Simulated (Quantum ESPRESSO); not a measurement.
# K(100) seen layer by layer

A slab of K (space group Im3̄m) with (100) faces, 6 atomic planes thick (a = 5.225 Å in the plane). Dots are coloured by the share of each state in the outer layers of the two faces and the vacuum beyond; lines join the levels by number. Taken from a PBEsol calculation by Quantum ESPRESSO (a plane-wave cutoff of 544 eV and 8 × 8 × 1 k-points). Zero is the Fermi level.

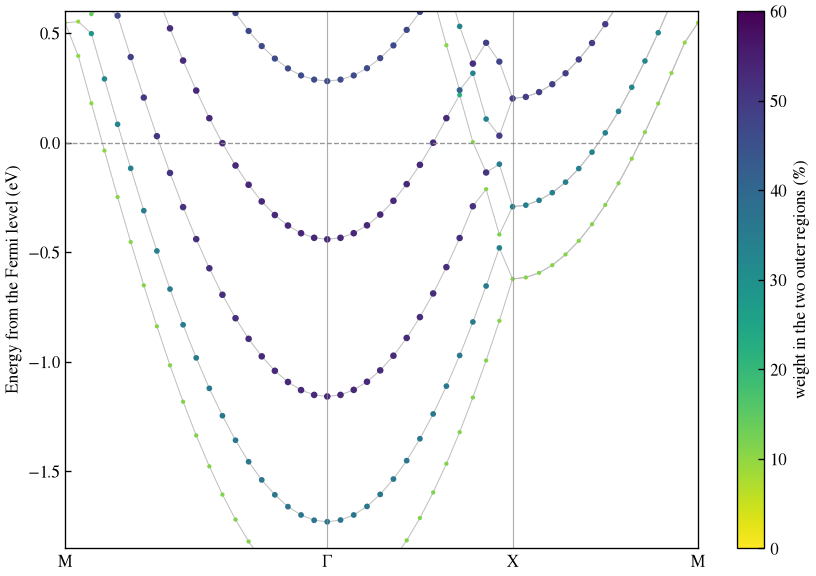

Some levels at the labelled points lean to the surface, such as the one at −0.44 eV at Γ with 53 % in the outer regions and 6 % in the middle one.

```
point  energy (eV)  weight in the two outer regions (%)  weight in the middle region (%)
    Γ        −0.44                                   53                                6
```

In a film of 6 planes a surface state's tails reach the middle, and a standing wave with a node there has little weight in it, so the two are hard to tell apart. For comparison, half of all levels shown have more than 36 % of their weight in the outer regions and more than 14 % in the middle one.

Spin–orbit coupling is left out.

Wall times in the study that this comes from, which may hold more runs than are used here (Quantum ESPRESSO's pw.x, PBEsol, K, 6 atoms, cutoff 544.2 eV), all on 4 MPI ranks of Intel Xeon 6975P-C (Granite Rapids), shared host:

| run | k-mesh | wall time |
| --- | --- | --- |
| SCF | 8×8×1 | 1.8 min |
| bands at fixed density | – | 4 min |

Each time is that of one step. Some steps read the files of earlier runs, which need not all be listed here.

[This study's Quantum ESPRESSO runs used version 7.5.]
